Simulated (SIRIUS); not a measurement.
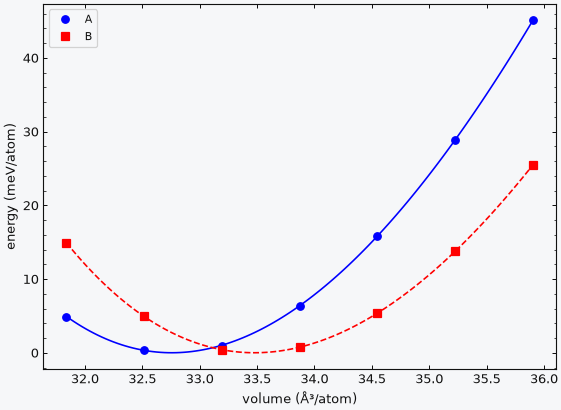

The figure compares two calculations of the energy against volume, each curve from its own zero. The first is for Bi₂Te₃, space group R-3m (No. 166).

The cell holds 5 atoms.

How it was computed, with SIRIUS 7.12.0: all-electron LAPW DFT, no spin polarisation; energies at scaled volumes of the given cell, shape and fractions fixed, counted from the fit's minimum, third-order Birch-Murnaghan fit. Level: PBEsol.

- k mesh: 6×6×6
- occupations: Fermi–Dirac
- smearing width: 0.05 eV
- potentials: all electron FP LAPW
- program settings: basis apw+lo standard, gk cutoff 3.4 1/bohr, pw cutoff 20 1/bohr

In the second, the level changes from PBEsol to LDA.

Which of A and B is the second calculation, and what did the change do?

Answer. A. The equilibrium volume falls from 33.48 to 32.76 Å³/atom (−2.2 %) and the bulk modulus rises from 53.7 to 57.8 GPa (+7.6 %).

For both, limits of the calculation: spin-orbit coupling left out, heavy elements; shape and atomic fractions are frozen while scaling, which makes layered, chain and framework solids too stiff.

V0 and the bulk modulus come from third-order Birch–Murnaghan fits.

Wall times with 5 atoms in the input: PBEsol equation of state, 63 min on 2 threads of Arm Neoverse V2; LDA equation of state, 66 min on 2 threads of Arm Neoverse V1. This isn't a like-for-like benchmark. The hosts were shared with other jobs, which can slow a run.
